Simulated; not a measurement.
The system is EuZn2P2, space group P-3m1.

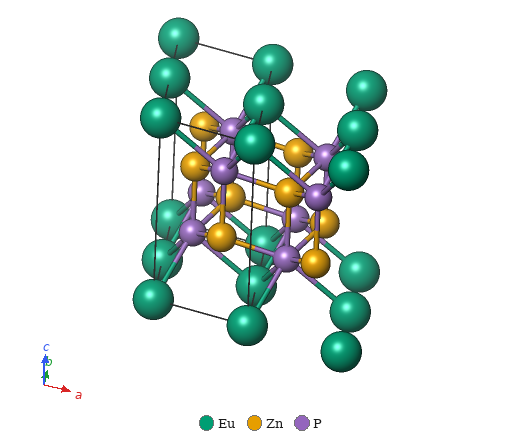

The structure (europium teal, zinc orange, phosphorus purple). Bonds to atoms that aren't drawn are left out. 2×1×1 cells are drawn. Some periodic images of atoms are drawn too.

The structure is trigonal, space group P-3m1 (No. 164). The conventional cell has a = 4.064 Å, b = 4.064 Å, c = 6.911 Å, α = 90.00°, β = 90.00°, γ = 120.00°. Eu has 6 P at 3.00 Å nearest. Nearest to Zn lie 4 P at 2.44 to 2.51 Å. Nearest to P lie 4 Zn at 2.44 to 2.51 Å and 3 Eu at 3.00 Å. Farther neighbours are not listed.

```yaml
crystal:
  lattice:
    - [4.06419, 0.00000, 0.00000]
    - [-4.06419, 7.03938, 0.00000]
    - [0.00000, 0.00000, 6.91073]
  atoms:
    - { symbol: Eu, position: [0.00000, 0.00000, 0.00000] }
    - { symbol: Eu, position: [0.00000, 0.50000, 0.00000] }
    - { symbol: Zn, position: [0.66667, 0.16667, 0.36594] }
    - { symbol: Zn, position: [0.66667, 0.66667, 0.36594] }
    - { symbol: Zn, position: [0.33333, 0.33333, 0.63406] }
    - { symbol: Zn, position: [0.33333, 0.83333, 0.63406] }
    - { symbol: P, position: [0.66667, 0.16667, 0.72977] }
    - { symbol: P, position: [0.66667, 0.66667, 0.72977] }
    - { symbol: P, position: [0.33333, 0.33333, 0.27023] }
    - { symbol: P, position: [0.33333, 0.83333, 0.27023] }
```

Method: PBEsol with U = 6 eV on Eu f; plane-wave spin-polarised DFT, collinear, default PAW files, self-consistent single point. Run with cutoff 420 eV, 12×6×8 k-mesh, Fermi-Dirac occupations, smearing width 0.1 eV, initial order antiferro q=(0,1/2,0) +-, supercell matrix ([1, 0, 0], [0, 2, 0], [0, 0, 1]), start orbitals atoms, starting moments 7 -7 0 0 0 0 0 0 0 0 μB. Functional: PBEsol with U = 6 eV on Eu f. The cell is a computed entry of a database, at its computed volume; whether it is the phase that this substance takes at low temperature was not checked, so the results belong to this structure alone. The 4f shell is half filled, so it carries no orbital moment to first order.

What does the calculation give for the site moment?

By Hund's rule a half-filled 4f shell holds seven parallel spins, so Eu carries about 7 μB. Opposed moments of equal size cancel, so the cell has no net moment. Symmetry leaves 3 kinds of site among the 10 atoms, and equivalent atoms carry values of equal size. Of the site moment by atom, the largest in size is 6.85 μB, on Eu1.

Site moment by atom:

```csv
atom,site moment (μB)
Eu1,6.85
Eu2,-6.85
Zn3,0.00
Zn4,0.00
Zn5,0.00
Zn6,0.00
P7,-0.01
P8,0.01
P9,0.01
P10,-0.01
```

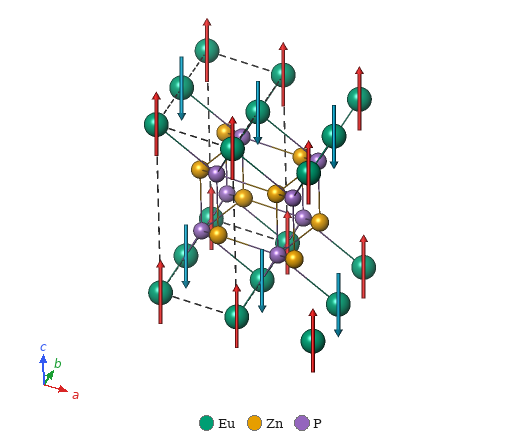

Site moment as arrows, the longest 6.85 μB. Up and down stand for the sign. Arrows give size and sign along the axis of quantisation, drawn up and down the page. The two directions have two colours.

Run time: 4.7 min on 4 threads of Arm Neoverse V2, shared host (SCF, PBEsol+U, spin-polarised, EuZn2P2, 10 atoms, k-mesh 12×6×8, cutoff 420 eV).

[Logs and program files are shortened in this print: banners, set-up blocks, solver, clock and traceback lines can be left out without a mark of their own.]

[Logs are printed without paths, hosts, clocks, repeated set-up lines and the standing remarks that a program may print on its own settings, such as how far it seeks lower states.]

[Hosts, paths, dates, database ids (printed as entryN), source tags and the programs' standing remarks are cut or masked in the printed files.]

[Where a cell is said to come from a database of computed structures, the database is the Materials Project.]
